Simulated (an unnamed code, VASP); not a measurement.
# Cross-check of SiNi between VASP and the unnamed code

Wanted: the spread between two codes on one cell, functional and k mesh.

Calculated with the unnamed code; plane waves, with VASP 6.6.1 beside it; relaxation of cell and atoms at r2SCAN and relaxation of cell and atoms at r2SCAN with rVV10.

## 1. The structure

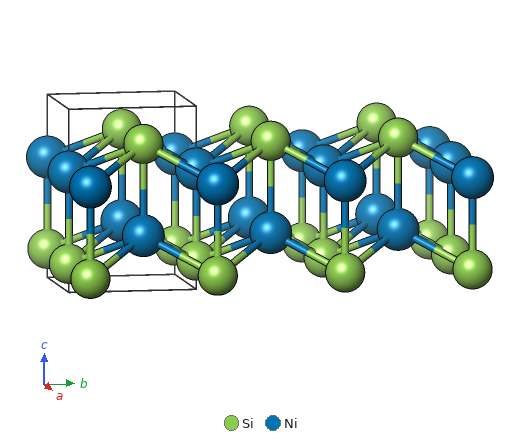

Start, viewed slightly off an axis; silicon green, nickel blue. 2×3×1 cells are drawn. Some periodic images of atoms are drawn too.

Coordinates:

```cif
data_structure
_symmetry_space_group_name_H-M 'Pmmn:1'
_symmetry_Int_Tables_number 59
_cell_length_a 2.9428
_cell_length_b 3.2803
_cell_length_c 4.6774
_cell_angle_alpha 90.000
_cell_angle_beta 90.000
_cell_angle_gamma 90.000
_cell_volume 45.15
loop_
_atom_site_label
_atom_site_type_symbol
_atom_site_symmetry_multiplicity
_atom_site_Wyckoff_symbol
_atom_site_fract_x
_atom_site_fract_y
_atom_site_fract_z
_atom_site_occupancy
Si1 Si 2 a 0.00000 0.00000 0.15686 1
Ni1 Ni 2 a 0.00000 0.00000 0.65750 1
```

## 2. The unnamed code: relaxation of cell and atoms, r2SCAN

The unnamed code runs on its default PAW (the set named soft_2) files.

The relaxed volume is the usual yardstick between codes: its relative difference is about their pressure difference at one cell divided by the bulk modulus.

File input.yaml:

```yaml
crystal:
  lattice:
    - [2.94277066, 0.0, 0.0]
    - [0.0, 3.28032554, 0.0]
    - [0.0, 0.0, 4.67744676]
  atoms:
    - { symbol: Si, position: [0.0, 0.0, 0.15685684] }
    - { symbol: Si, position: [0.5, 0.5, 0.84314316] }
    - { symbol: Ni, position: [0.0, 0.0, 0.65750441] }
    - { symbol: Ni, position: [0.5, 0.5, 0.34249559] }
hamiltonian:
  xc: r2scan
  pseudopotentials: { kind: paw }
magnetization:
  spin_polarized: true
kpoints:
  mp_grid: { grid: [9, 8, 6] }
scf:
  occupations: { method: fermi_dirac, width: 0.05 }
relax:
  f_tol: 0.01
  max_steps: 60
  cell: { stress_tol: 0.05 }
output:
  forces: true
  stress: true
```

The run is started by

```bash
$ dft run input.yaml --threads 4 --pin off --max-ram 9216MiB --backend cpu --events-out ev --progress --plain --runs-dir out
```

Numbers of over 12 decimals in the logs are rounded to 6 here.

Log:

```text
band count auto-derived: 28 (N_el = 44.0; filled up to band 22; 27 by the electrons, moments and atoms)
Engine: dft, aarch64-unknown-linux-gnu
Pseudopotentials: kind: paw
Pseudopotential: Si, paw, valence charge 4, recommended cutoff 500 eV (meta_gga), Si.paw
Pseudopotential: Ni, paw, valence charge 18, recommended cutoff 500 eV (meta_gga), Ni.paw
Functional definition: r2SCAN
  parameter k0 = 0.174
  parameter k1 = 0.065
  parameter a1 = 4.9479
  exchange = r2scan_x(k0 = k0, k1 = k1, a1 = a1)
  correlation = r2scan_c
Crystal: 4 atoms, lattice volume = 45.153 Å³
Basis set: ecut = 500 eV, 1133 PW (Γ), exchange–correlation on 96×96×144 points (64 copies of the dense FFT grid, shifted against one another)
Bands: 28, of which v1, the nominal top of the filled ones, is band 22 counted from 1 (21 counted from 0)
Symmetry: 8 space group operations
Space group: Pmmn (ITA 59), of the structure as read, at distance tolerance 3.6e-5 Å
k-points: 100 of 432
Non-local potential: Si, projectors of the file, l = 0: 2, l = 1: 2, l = 2: 2
Non-local potential: Ni, projectors of the file, l = 0: 3, l = 1: 2, l = 2: 3, l = 3: 1
PAW form: soft (Blöchl's): semilocal exchange-correlation on the pseudo side does not see the compensation charge
PAW frozen core: Si, regenerated for the run's functional (the file was generated under x = pbe(κ = 0.804, μ = 0.219515), c = pbe(β = 0.066725))
PAW frozen core: Ni, regenerated for the run's functional (the file was generated under x = pbe(κ = 0.804, μ = 0.219515), c = pbe(β = 0.066725))
PAW one-centre angular grid: Si, 302 points (default); XC on 160 Gauss nodes
PAW one-centre angular grid: Ni, 590 points (default); XC on 160 Gauss nodes
Initial density: superposition of atomic densities (chi_scale 0.1, normalization cell, long waves kept (reshape's long-wave potential 0.00 eV rms))
Initial wavefunctions: pseudopotential atomic-orbital guess
Functional: x = r2scan, c = r2scan; τ floored in thin density (d = 2e-4 eV/Å³)
SCF iter   1: F=—  HF=-12970.968151 eV  |F-HF|=—  |Δ(HF+E_count)|=         —  Δρ=6.19e-2 (↑6.19e-2 ↓6.19e-2)  dr2=6.47e0  dr2_τ=3.69e-2  dr2_m=0.00e0  M=0.000 μB ∫|m|=0.000 μB  β_m=0.30  ethr=3.10e-3  ⟨swp⟩=5.6  Hψ=11424  notcnv=0
preconditioner: auto → Kerker (q_TF=auto, 2.717 Å⁻¹)  [metal: Δε(μ)=0.049 eV  Ē_g=9.237 eV  σ=0.050 eV  W_gap=0.24  n_scr=16 (ndim 8)  ℏωp=29.2 eV  f_vac=0.000  D(μ)=0.87/eV (n_scr^D=2)]
spin=Collinear: Kerker preconditioning applied to the charge; magnetization (m = ρ↑ − ρ↓) channel mixes plain (no charge-response kernel on spin).
SCF iter   2: F=—  HF=-12968.977994 eV  |F-HF|=—  |Δ(HF+E_count)|=    1.99e0  Δρ=6.64e-2 (↑5.19e-2 ↓6.64e-2)  dr2=4.45e-1  dr2_τ=1.18e-2  dr2_m=1.35e0  M=1.794 μB ∫|m|=1.794 μB  ethr=3.10e-3  ⟨swp⟩=3.3  Hψ=5939  notcnv=0  defer=108
Mixer restart at iter 2: flushing history
SCF iter   3: F=—  HF=-12970.338497 eV  |F-HF|=—  |Δ(HF+E_count)|=         —  Δρ=4.63e-2 (↑4.63e-2 ↓4.25e-2)  dr2=6.66e-1  dr2_τ=9.51e-3  dr2_m=6.74e-1  M=0.277 μB ∫|m|=0.380 μB  β_m=0.30  ethr=1.01e-3  ⟨swp⟩=3.5  Hψ=11554  notcnv=0  defer=121
SCF iter   4: F=—  HF=-12970.337240 eV  |F-HF|=—  |Δ(HF+E_count)|=   1.26e-3  Δρ=4.02e-2 (↑2.91e-2 ↓4.02e-2)  dr2=6.18e-1  dr2_τ=1.87e-3  dr2_m=4.08e-1  M=0.223 μB ∫|m|=0.305 μB  β_m=0.65  ethr=1.01e-3  ⟨swp⟩=3.0  Hψ=9416  notcnv=0  defer=181
SCF iter   5: F=—  HF=-12970.712591 eV  |F-HF|=—  |Δ(HF+E_count)|=   3.75e-1  Δρ=5.54e-2 (↑5.54e-2 ↓4.23e-2)  dr2=2.48e0  dr2_τ=2.96e-3  dr2_m=1.96e-2  M=0.063 μB ∫|m|=0.132 μB  β_m=0.38  ethr=1.01e-3  ⟨swp⟩=3.6  Hψ=11462  notcnv=0  defer=181  recentre
SCF iter   6: F=—  HF=-12970.374259 eV  |F-HF|=—  |Δ(HF+E_count)|=   3.38e-1  Δρ=1.29e-2 (↑1.29e-2 ↓4.30e-3)  dr2=5.01e-2  dr2_τ=1.48e-4  dr2_m=1.78e-2  M=0.054 μB ∫|m|=0.122 μB  β_m=0.73  ethr=1.01e-3  ⟨swp⟩=3.7  Hψ=13083  notcnv=0  defer=187
SCF iter   7: F=—  HF=-12970.377084 eV  |F-HF|=—  |Δ(HF+E_count)|=   2.83e-3  Δρ=2.28e-3 (↑2.28e-3 ↓5.66e-4)  dr2=2.20e-3  dr2_τ=3.33e-5  dr2_m=5.20e-4  M=0.009 μB ∫|m|=0.042 μB  β_m=0.80  ethr=1.14e-4  ⟨swp⟩=2.7  Hψ=9609  notcnv=0  defer=187
SCF iter   8: F=—  HF=-12970.377677 eV  |F-HF|=—  |Δ(HF+E_count)|=   5.93e-4  Δρ=8.56e-4 (↑3.60e-4 ↓8.56e-4)  dr2=9.43e-5  dr2_τ=1.65e-6  dr2_m=1.21e-4  M=0.004 μB ∫|m|=0.020 μB  β_m=0.90  ethr=5.01e-6  ⟨swp⟩=2.2  Hψ=8140  notcnv=0  defer=187
Mixer restart at iter 8: flushing history
SCF iter   9: F=—  HF=-12970.378016 eV  |F-HF|=—  |Δ(HF+E_count)|=         —  Δρ=1.26e-4 (↑1.26e-4 ↓1.26e-4)  dr2=1.67e-5  dr2_τ=3.30e-8  dr2_m=0.00e0  M=0.000 μB ∫|m|=0.000 μB  β_m=0.90  ethr=2.14e-7  ⟨swp⟩=5.5  Hψ=9369  notcnv=0  defer=82
SCF iter  10: F=—  HF=-12970.378041 eV  |F-HF|=—  |Δ(HF+E_count)|=   2.50e-5  Δρ=3.20e-4 (↑3.20e-4 ↓3.20e-4)  dr2=1.22e-4  dr2_τ=1.07e-7  dr2_m=0.00e0  M=0.000 μB ∫|m|=0.000 μB  β_m=0.62  ethr=3.80e-8  ⟨swp⟩=2.0  Hψ=5815  notcnv=0  defer=85  recentre
SCF iter  11: F=—  HF=-12970.378024 eV  |F-HF|=—  |Δ(HF+E_count)|=   1.75e-5  Δρ=6.08e-5 (↑6.08e-5 ↓6.08e-5)  dr2=4.53e-6  dr2_τ=6.33e-9  dr2_m=0.00e0  M=0.000 μB ∫|m|=0.000 μB  β_m=0.77  ethr=3.80e-8  ⟨swp⟩=2.0  Hψ=4904  notcnv=0  defer=85
[...]
eigensolver tolerance schedule: the retry pair's looser diagonalisation over-reported the residual by 12211.34 of it (diagonalisation noise at an unbounded share of the residual, at the tolerance the schedule requests for it); recorded, not acted on — ethr = c·dr2/N_el stays at c = 1.0e-1
preconditioner: auto → Kerker (q_TF=auto, 2.717 Å⁻¹)  [metal: Δε(μ)=0.069 eV  Ē_g=8.677 eV  σ=0.050 eV  W_gap=0.32  n_scr=16 (ndim 8)  ℏωp=29.2 eV  f_vac=0.000  D(μ)=0.92/eV (n_scr^D=4)]
spin=Collinear: Kerker preconditioning applied to the charge; magnetization (m = ρ↑ − ρ↓) channel mixes plain (no charge-response kernel on spin).
SCF iter   2: F=—  HF=-12970.378030 eV  |F-HF|=—  |Δ(HF+E_count)|=   1.21e-6  Δρ=1.23e-6 (↑1.23e-6 ↓1.23e-6)  dr2=1.92e-9  dr2_τ=2.25e-11  dr2_m=0.00e0  M=0.000 μB ∫|m|=0.000 μB  β_m=0.36  ethr=2.59e-11  ⟨swp⟩=5.3  Hψ=10651  notcnv=0
SCF iter   3: F=-12970.378030 eV  HF=-12970.378030 eV  |F-HF|=4.78e-10  |Δ(HF+E_count)|=  4.82e-10  Δρ=1.07e-6 (↑1.07e-6 ↓1.07e-6)  dr2=1.29e-9  dr2_τ=4.72e-12  dr2_m=0.00e0  M=0.000 μB ∫|m|=0.000 μB  ethr=4.36e-12  ⟨swp⟩=1.0  Hψ=6023  notcnv=0
SCF 2 converged in 3 iterations: F = -12970.378030 eV  dr2 = 1.29e-9
relax step   1: F+E_penalty+E_count = -12970.37802951 eV  Δ(F+E_penalty+E_count) = +0.000e0 eV  max|allowed force component| = 2.954e-2 eV/Å  Δτ_max = 0.0000 Å  P = +0.425 GPa  Ω = 45.153 Å³  (3 SCF iters, dr2 threshold 1.00e-7 eV, accepted)
[...]
relax step   2: F+E_penalty+E_count = -12970.37870287 eV  Δ(F+E_penalty+E_count) = -6.734e-4 eV  max|allowed force component| = 3.205e-2 eV/Å  Δτ_max = 0.0005 Å  P = +0.189 GPa  Ω = 45.222 Å³  energy of the carried Pulay correction = -4.620e-5 eV  (5 SCF iters, dr2 threshold 4.00e-7 eV, accepted)
[...]
relax step   3: F+E_penalty+E_count = -12970.37924597 eV  Δ(F+E_penalty+E_count) = -5.431e-4 eV  max|allowed force component| = 1.264e-2 eV/Å  Δτ_max = 0.0022 Å  P = +0.004 GPa  Ω = 45.289 Å³  energy of the carried Pulay correction = -9.040e-5 eV  (6 SCF iters, dr2 threshold 4.00e-7 eV, accepted)
[...]
relax step   4: F+E_penalty+E_count = -12970.37924092 eV  Δ(F+E_penalty+E_count) = +5.054e-6 eV  max|allowed force component| = 4.499e-4 eV/Å  Δτ_max = 0.0009 Å  P = -0.084 GPa  Ω = 45.310 Å³  energy of the carried Pulay correction = -1.046e-4 eV  (6 SCF iters, dr2 threshold 9.99e-9 eV, accepted)
[...]
relax step   5: F+E_penalty+E_count = -12970.37926703 eV  Δ(F+E_penalty+E_count) = -2.611e-5 eV  max|allowed force component| = 8.265e-4 eV/Å  Δτ_max = 0.0000 Å  P = -0.005 GPa  Ω = 45.289 Å³  energy of the carried Pulay correction = -9.055e-5 eV  (5 SCF iters, dr2 threshold 3.18e-8 eV, accepted)
[...]
relax step   6: F+E_penalty+E_count = -12970.37935537 eV  Δ(F+E_penalty+E_count) = -8.834e-5 eV  max|allowed force component| = 6.670e-4 eV/Å  Δτ_max = 0.0000 Å  P = -0.003 GPa  Ω = 45.289 Å³  stress off target by 9.85e-3 GPa  SCF on the basis re-selected at this cell (its energy is not comparable with the rows above)  (7 SCF iters)
basis re-selected at this cell: Δ(F+E_penalty+E_count) = -8.834e-5 eV, ΔP = +0.002 GPa vs the last step (what re-selecting the basis moved, of the pressure what is left beyond the Pulay correction that the steps carried, after the strain that the cell walked since its last selection, with what the two solves' SCF thresholds leave and, on support functions, any second-order correction that the steps lacked; it is no measure of the basis error at this ecutwfc). The dense FFT grid was sized anew with the basis: this SCF ran on 24×25×36 points, the steps before it on 24×24×36, so part of this shift can come from that change (see relax.cell in the input reference). [rest of the remark cut]
SCF converged after 7 iterations
Magnetization: 0.0000 μB (22.0000 up, 22.0000 down)
Absolute magnetization: 0.0000 μB (∫|ρ↑−ρ↓|)
Spin contamination: 0.0000 ħ² per cell (⟨S²⟩ above its minimum at these occupations)
Per-site moments (μB) at R_I (Å): [(0.0, 0.961429), (0.0, 0.961429), (0.0, 0.961429), (0.0, 0.961429)]
Free energy (F): -12970.379355 eV
Harris-Foulkes:  -12970.379355 eV  (|F-HF|=1.82e-12)
Internal energy: -12970.372045 eV  (E = F + TS)
E sigma→0 (E₀):  -12970.375700 eV
Entropy (-TS):   -0.007311 eV (-1.828 meV/atom)
Fermi energy:    16.218415 eV
--- Per-component energies (eV) ---
  E_band       = -643.094082
  E_kinetic    = 658.758612
  E_local      = -8885.505171  (includes V_loc(G=0)·N_el)
  E_nonlocal   = 1329.229449
  E_hartree    = 3853.156952
  E_xc         = -265.859185
  E_vxc        = -342.551343  (∫ρ·V_xc dr)
  E_paw        = -4330.053910  (= ΣΔE_a)
  E_vpaw       = -1131.736192  (= ΣTr[D̂ρ^β])
  E_aug_tail   = 0.000512  (compensation charges beyond the density's cutoff)
  E_vtau       = 22.396588  (kinetic-family band-sum trace: ∫τ·v_τ [+ j·A + Jᵃ·Aᵃ] dr)
  E_ewald      = -5329.346299
  E_core_change = -0.753003  (= ΣΔE_core)
  E_smearing   = -0.007311  (= −TS)
  E_closure    = 0.000000  (closes the sum)
  Σ components = -12970.379355   (vs F -12970.379355, Δ=0.00e0)
--- Forces (eV/Å), atoms counted from 1 ---
  atom   1  Si     0.00000000     0.00000000    -0.00000783
  atom   2  Si     0.00000000     0.00000000     0.00000783
  atom   3  Ni     0.00000000     0.00000000    -0.00066705
  atom   4  Ni     0.00000000     0.00000000     0.00066705
  max |Σ_I F_I| component: 0.00e0 eV/Å
--- Stress (GPa, compression-positive) ---
       -0.009850       0.000000       0.000000
        0.000000      -0.000910       0.000000
        0.000000       0.000000       0.002130
  P = ⅓ Tr σ = -0.0029 GPa (-0.029 kbar)
--- Relaxed structure (5 steps of the walk, 5 accepted, 1 SCFs on fresh bases) ---
  F+E_penalty+E_count = -12970.37935537 eV   max|allowed force component| = 6.670e-4 eV/Å   (the final SCF, on the basis selected at the relaxed cell)
  cell:  # Å, volume = 45.2889 Å³
    - [2.947079, 0.0, 0.0]
    - [0.0, 3.296644, 0.0]
    - [0.0, 0.0, 4.661524]
  atoms:
    - { symbol: Si, position: [0.0, 0.0, 0.156826] }
    - { symbol: Si, position: [0.5, 0.5, 0.843174] }
    - { symbol: Ni, position: [0.0, 0.0, 0.656821] }
    - { symbol: Ni, position: [0.5, 0.5, 0.343179] }
```

Run time: 30 s. Hardware: 4 threads of Arm Neoverse V1, shared host; peak memory 0.62 GiB.

[end of part 1 of 3]

[Lines on the potential files, build, host, timing and source positions are cut from VASP's logs without a mark.]

[Logs are printed without paths, hosts, clocks, repeated set-up lines and the standing remarks that a program may print on its own settings, such as how far it seeks lower states.]

[Hosts, paths, dates, database ids (printed as entryN), source tags and the programs' standing remarks are cut or masked in the printed files.]
